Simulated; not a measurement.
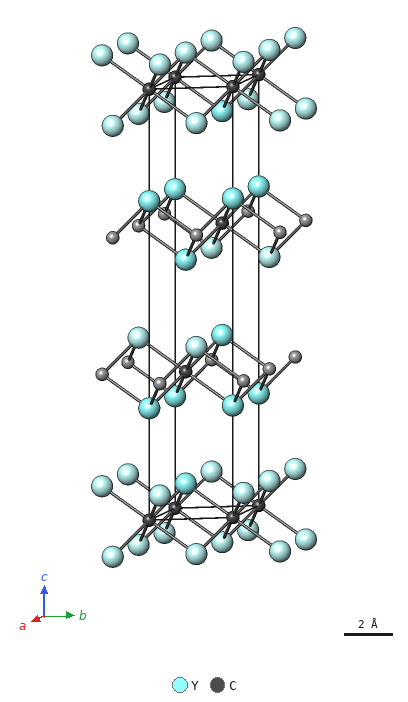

The structure as given in the input (ball-and-stick view of the cell 3 times as large as that of the calculation, set on its symmetry axes, seen slightly off an axis; neighbours outside the cell are drawn fainter). An atom can appear more than once, as a periodic image.

**Run report: Y$_{2}$C, single-point calculation**

The run: single-point calculation of Y$_{2}$C (R-3m, 3 atoms in the cell). Method and program: DFT, PBE, plane waves, PAW, no spin polarisation.

The structure derives from an entry of the Crystallography Open Database.

## Log
```
basis.fft_grid_basis auto: the FFT boxes are laid along the combinations [[1, 0, -1], [0, 1, -1], [0, 0, 1]] of the cell's own vectors, 3.594, 3.594 and 6.436 Å long. The dense box has 25×25×45 points. Along the cell's own vectors, as sized, it would have 45×45×45, 3.24 times as many. Of the 12 symmetry operations that the crystal satisfies within crystal.symmetry.tolerance (time reversal apart; of a slab, those that keep its plane) the dense box along the cell's own vectors carries 12, and the one as laid loses 8 of those. basis.fft_grid_basis: typed keeps the cell's own vectors: state it where this run's energies or levels are differenced outside the engine with another run's, or held beside a run that keeps those vectors.
Engine: dft, aarch64-unknown-linux-gnu
Pseudopotentials: kind: paw
Pseudopotential: Y, paw, valence charge 11, recommended cutoff 420 eV (normal), Y.paw
Pseudopotential: C, paw, valence charge 4, recommended cutoff 420 eV (normal), C.paw
Functional definition: PBE
  parameter kappa = 0.804
  parameter beta = 0.06672455060314922
  exchange = pbe_x(kappa = kappa, mu = beta*pi^2/3)
  correlation = pbe_c(beta = beta)
Crystal: 3 atoms, lattice volume = 68.138 Å³
Basis set: ecut = 420 eV, 1317 PW (Γ), FFT grids on a1−a3, a2−a3, a3, exchange–correlation on 50×50×90 points (8 copies of the dense FFT grid, shifted against one another)
Bands: 17, of which v1, the nominal top of the filled ones, is band 13 counted from 1 (12 counted from 0)
Symmetry: 12 space group operations
Space group: R-3m (ITA 166), of the structure as read, at distance tolerance 4.1e-5 Å
k-points: 189 of 1728
Non-local potential: Y, projectors of the file, l = 0: 3, l = 1: 2, l = 2: 2, l = 3: 1
Non-local potential: C, projectors of the file, l = 0: 2, l = 1: 2, l = 2: 1
PAW form: soft (Blöchl's): semilocal exchange-correlation on the pseudo side does not see the compensation charge
PAW one-centre angular grid: Y, 590 points (default); XC on 64 Gauss nodes
PAW one-centre angular grid: C, 110 points (default); XC on 64 Gauss nodes
Initial density: superposition of atomic densities (neutral atoms: chi_scale 0, normalization atom), corrected by the library's trained network
Initial wavefunctions: pseudopotential atomic-orbital guess
Functional: x = pbe(κ = 0.804, μ = 0.2195149727645171), c = pbe(β = 0.06672455060314922)
SCF iter   1: F=—  HF=-7949.204378 eV  |F-HF|=—  |Δ(HF+E_count)|=         —  Δρ=1.83e-3  dr2=2.21e-3  ethr=1.77e-3  ⟨swp⟩=4.7  Hψ=14380  notcnv=0
preconditioner: auto → Kerker (q_TF=auto, 2.324 Å⁻¹)  [metal: Δε(μ)=0.012 eV  Ē_g=5.030 eV  σ=0.050 eV  W_gap=0.13  n_scr=16 (ndim 4)  ℏωp=14.2 eV  f_vac=0.000  D(μ)=3.69/eV (n_scr^D=30)]
SCF iter   2: F=—  HF=-7949.202826 eV  |F-HF|=—  |Δ(HF+E_count)|=   1.55e-3  Δρ=1.80e-3  dr2=2.05e-3  ethr=8.50e-6  ⟨swp⟩=2.0  Hψ=6213  notcnv=0  κ⁻¹=1.0e0(r=1)
SCF iter   3: F=—  HF=-7949.202858 eV  |F-HF|=—  |Δ(HF+E_count)|=   3.24e-5  Δρ=1.65e-3  dr2=1.72e-3  ethr=7.90e-6  ⟨swp⟩=1.0  Hψ=3213  notcnv=0  κ⁻¹=1.5e-1(r=2)
SCF iter   4: F=—  HF=-7949.203378 eV  |F-HF|=—  |Δ(HF+E_count)|=   5.20e-4  Δρ=7.57e-4  dr2=4.30e-4  ethr=6.61e-6  ⟨swp⟩=2.0  Hψ=4043  notcnv=0  κ⁻¹=2.1e-6(r=3)
SCF iter   5: F=—  HF=-7949.203522 eV  |F-HF|=—  |Δ(HF+E_count)|=   1.44e-4  Δρ=3.63e-4  dr2=1.02e-4  ethr=1.65e-6  ⟨swp⟩=2.4  Hψ=4061  notcnv=0  κ⁻¹=1.3e-6(r=3)
SCF iter   6: F=—  HF=-7949.203501 eV  |F-HF|=—  |Δ(HF+E_count)|=   2.02e-5  Δρ=2.82e-4  dr2=2.56e-5  ethr=3.94e-7  ⟨swp⟩=2.0  Hψ=4049  notcnv=0  κ⁻¹=9.0e-6(r=3)
SCF iter   7: F=—  HF=-7949.203511 eV  |F-HF|=—  |Δ(HF+E_count)|=   9.08e-6  Δρ=5.42e-5  dr2=1.62e-6  ethr=9.84e-8  ⟨swp⟩=2.0  Hψ=5306  notcnv=0  κ⁻¹=1.6e-2(r=3)
SCF iter   8: F=—  HF=-7949.203510 eV  |F-HF|=—  |Δ(HF+E_count)|=   7.92e-8  Δρ=4.60e-5  dr2=7.68e-7  ethr=6.23e-9  ⟨swp⟩=2.0  Hψ=4041  notcnv=0  κ⁻¹=1.3e-3(r=3)
SCF iter   9: F=—  HF=-7949.203510 eV  |F-HF|=—  |Δ(HF+E_count)|=   8.13e-9  Δρ=4.49e-5  dr2=7.00e-7  ethr=2.95e-9  ⟨swp⟩=1.0  Hψ=3213  notcnv=0  κ⁻¹=2.2e-4(r=3)
SCF iter  10: F=—  HF=-7949.203510 eV  |F-HF|=—  |Δ(HF+E_count)|=   4.54e-9  Δρ=4.02e-5  dr2=4.95e-7  ethr=2.69e-9  ⟨swp⟩=1.0  Hψ=3213  notcnv=0  κ⁻¹=1.2e-5(r=3)
SCF iter  11: F=-7949.203511 eV  HF=-7949.203511 eV  |F-HF|=1.04e-8  |Δ(HF+E_count)|=   8.50e-7  Δρ=1.23e-5  dr2=4.91e-8  ethr=3.85e-10  ⟨swp⟩=2.0  Hψ=12218  notcnv=0
SCF 1 converged in 11 iterations: F = -7949.203511 eV  dr2 = 4.91e-8
  greatest PAW one-centre occupation: 0.993 electrons in one spin orbital (limit 2), on the Y atom at site 1 (counted from 0), in its partial waves of l = 0
```

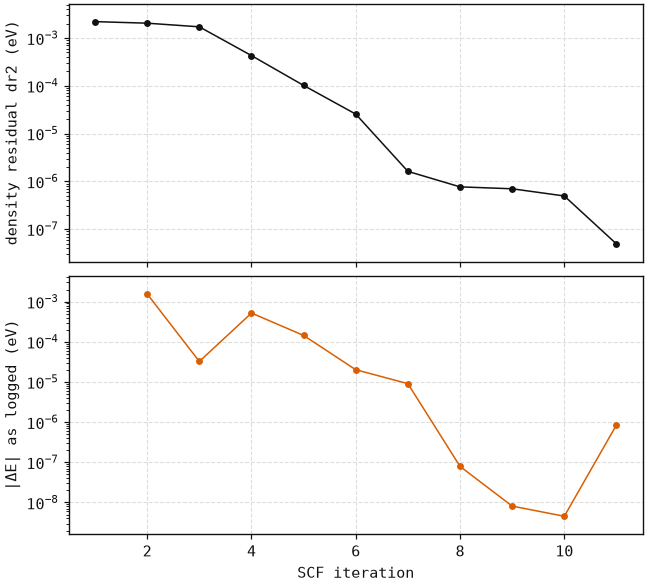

Convergence of the self-consistent field: density residual dr2 and size of the energy change against the SCF iteration. The residual falls at every step.

```
SCF converged after 11 iterations
Stability not checked: this state was not tested for a lower state beside it, because the mixer in use, unlike msr1, does not test its closes by its own steps (another_mixer; see scf.mixing.algorithm and scf.lower_state_search)
Free energy (F): -7949.203511 eV
Harris-Foulkes:  -7949.203511 eV  (|F-HF|=1.04e-8)
Internal energy: -7949.198905 eV  (E = F + TS)
E sigma→0 (E₀):  -7949.201208 eV
Entropy (-TS):   -0.004606 eV (-1.535 meV/atom)
Fermi energy:    9.736594 eV
--- Per-component energies (eV) ---
  E_band       = -209.318307
  E_kinetic    = 698.580322
  E_local      = -1419.809335  (includes V_loc(G=0)·N_el)
  E_nonlocal   = 126.167870
  E_hartree    = 478.484296
  E_xc         = -395.664701
  E_vxc        = -458.938798  (∫ρ·V_xc dr)
  E_paw        = -5749.256100  (= ΣΔE_a)
  E_vpaw       = -112.284838  (= ΣTr[D̂ρ^β])
  E_aug_tail   = 0.000011  (compensation charges beyond the density's cutoff)
  E_ewald      = -1687.701268
  E_smearing   = -0.004606  (= −TS)
  E_closure    = 0.000000  (closes the sum)
  Σ components = -7949.203511   (vs F -7949.203511, Δ=0.00e0)
--- Forces (eV/Å), atoms counted from 1 ---
  atom   1  Y      0.00000000    -0.00000000    -0.00009314
  atom   2  Y      0.00000000     0.00000000     0.00009314
  atom   3  C      0.00000000     0.00000000     0.00000000
  max |Σ_I F_I| component: 9.25e-18 eV/Å
--- Stress (GPa, compression-positive) ---
        0.920163       0.000000       0.000000
        0.000000       0.920163       0.000000
        0.000000       0.000000       0.938924
  P = ⅓ Tr σ = 0.9264 GPa (9.264 kbar)
```

This output came from the following input.

## Input file
```yaml
crystal:
  lattice:
    - [1.796773631591, 1.037367739889, 6.092740276597]
    - [-1.796773631591, 1.037367739889, 6.092740276597]
    - [0.0, -2.074735479727, 6.092740276606]
  atoms:
    - { symbol: "Y", position: [0.2597053701, 0.2597053701, 0.2597053701] }
    - { symbol: "Y", position: [0.7402946299, 0.7402946299, 0.7402946299] }
    - { symbol: C, position: [0.0, 0.0, 0.0] }
basis:
  ecutwfc: 420
  ecutrho_ratio: 4
kpoints:
  mp_grid: { grid: [12, 12, 12] }
hamiltonian:
  xc: pbe
scf:
  occupations: { method: gaussian, width: 0.05 }
  mixing: { algorithm: anderson, beta: 0.05, ndim: 4 }
output:
  forces: true
  stress: true
```

Launched with:
```bash
dft run input.yaml --threads 4 --pin off --max-ram 9216MiB --backend cpu --events-out ev --progress --plain --runs-dir out
```

## Results in brief

- outcome: converged
- space group (tolerance 0.01 Å): R-3m (166)
- electrons treated: 26
- free energy: −7949.2035 eV
- Fermi energy: 9.737 eV
- pressure: 0.93 GPa
- largest force (length of the vector): under 0.001 eV/Å
- hardware: 4 threads of Arm Neoverse V2, 112 GiB of memory available, shared host
- wall time: 3.3 s (CPU time 12 s)
- peak memory: 0.46 GiB

Settings chosen away from the usual ones: scf.mixing.algorithm = "anderson", scf.mixing.beta = 0.05, scf.mixing.ndim = 4.
